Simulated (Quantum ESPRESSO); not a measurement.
# K₂Se: zone-centre modes as displacements

K₂Se, cubic, space group Fm3̄m (No. 225). Drawn are two of the zone-centre modes. The arrows give direction and relative size of each atom's displacement. Modes computed with LDA in Quantum ESPRESSO by linear response (a plane-wave cutoff of 1061 eV and 6 × 6 × 6 k-points), at the computed lattice constants.

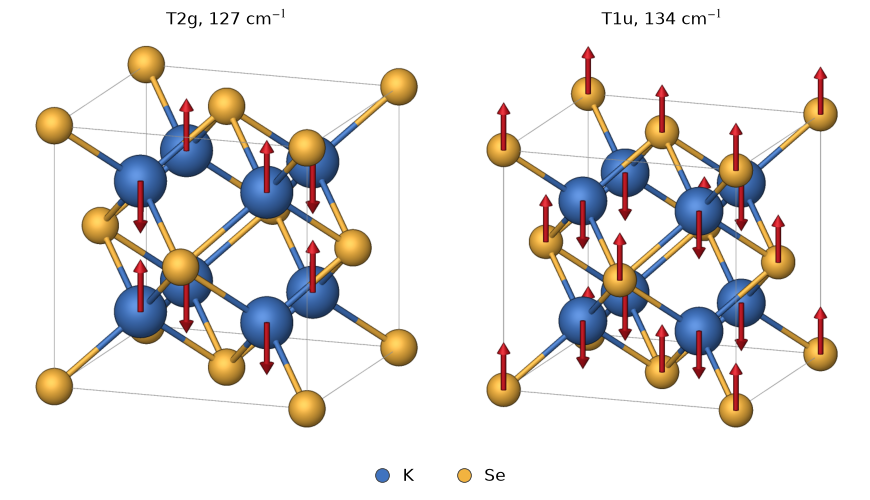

- The T2g mode at 127 cm⁻¹ is threefold, so the motion can also point elsewhere; in it only K atoms move.
- The T1u mode at 134 cm⁻¹ is threefold, so the motion can also point elsewhere; in it K has 50 % of the kinetic energy.

Wall times in the study that this comes from, which may hold more runs than are used here (LDA, K2Se, 3 atoms, k-mesh 6×6×6, cutoff 78 Ry), all on 4 MPI ranks of Arm Neoverse V1, shared host:

| program | run | wall time |
| --- | --- | --- |
| Quantum ESPRESSO's pw.x | SCF | 18 s |
| Quantum ESPRESSO's ph.x | phonons by linear response | 8.6 min |

Each time is that of one step. Some steps read the files of earlier runs, which need not all be listed here.

[This study's Quantum ESPRESSO runs used version 7.5.]
